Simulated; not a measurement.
## CdS (Greenockite, P6_3mc): free strain along c against strain, fitted and tested on a withheld row

The database entry behind the starting cell differs from later determinations by our own check (about 0.35 % long), so it need not match the best structure at ambient conditions.

System: CdS (Greenockite, P6_3mc), 2 S and 2 Cd in the cell. From the study “CdS (Greenockite, P6_3mc): modes against biaxial strain in the (0001) plane, that of a and b”.

Method: DFT LDA, scalar-relativistic, plane waves, PAW; PAW set soft_1. Settings shared by all rows: cutoff 420 eV. The PAW files were made for PBE; the program adapts parts of them to the functional of the run, but their partial waves stay those of PBE, an approximation that was not tested in this session. Only the zone centre was solved, so an instability at another wavevector cannot show here.

Stress is positive in compression; energies are extrapolated to zero smearing, and E0 is that at rest; the axis is the normal of the plane; the edges not held and the atoms are relaxed in each cell.

Results; the value marked ? is withheld:

```
strain (%)  free strain along c (%)
        -4                    3.848
        -3                    2.892
        -2                        ?
        -1                    0.969
         0                    0.000
         1                   -0.971
         2                   -1.954
         3                   -2.950
         4                   -3.981
```

Q: Fit the rows given and predict the free strain along c at strain = -2 %.

**Law.** A free edge answers a strain in proportion at first, so a cubic holds the ratio and its change. In symbols, y = c0 + c1 x + c2 x² + c3 x³, both in %, with free strain along c in %.

**Fit.** Least squares on 8 rows gives c0 = 0.0037454, c1 = -0.96799, c2 = -0.0042092 and c3 = -6.5988e-4.

```
strain (%)  computed      fit  computed − fit
        -4     3.848   3.8506         -0.0026
        -3     2.892   2.8876          0.0044
        -1     0.969   0.9682          0.0008
         0     0.000   0.0037         -0.0037
         1    -0.971  -0.9691         -0.0019
         2    -1.954  -1.9544          0.0004
         3    -2.950  -2.9559          0.0059
         4    -3.981  -3.9778         -0.0032
```

At zero strain the ratio is −c1 = 0.968, the biaxial relaxation ratio of this plane.

**Prediction.** At strain = -2 % the law predicts 1.9282 %. The computed value is 1.934 %, 0.0058 above the prediction (0.3 % of it). The row lies between fitted rows, so this is an interpolation. The miss is 1.7 times the rms residual of the fit, 0.0033.

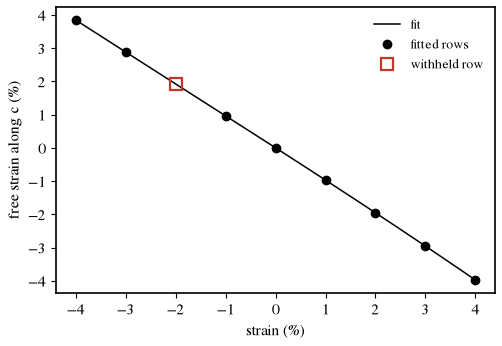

The rows, the fitted law and the withheld row.

Measured cost of this study's runs, whether or not they are used above (LDA, CdS, 4 atoms, cutoff 420 eV), all on 8 threads of Arm Neoverse N1, shared host:

| run | k-mesh | runs | wall time |
| --- | --- | --- | --- |
| cell relaxation | 9×9×4 | 1 | 13 s |
| cell relaxation | 15×15×8 | 9 | 19 to 45 s each |
| DFPT phonons | 15×15×8 | 9 | 6 to 6.7 min each |

[Logs are printed without paths, hosts, clocks, repeated set-up lines and the standing remarks that a program may print on its own settings, such as how far it seeks lower states.]

[Hosts, paths, dates, database ids (printed as entryN), source tags and the programs' standing remarks are cut or masked in the printed files.]
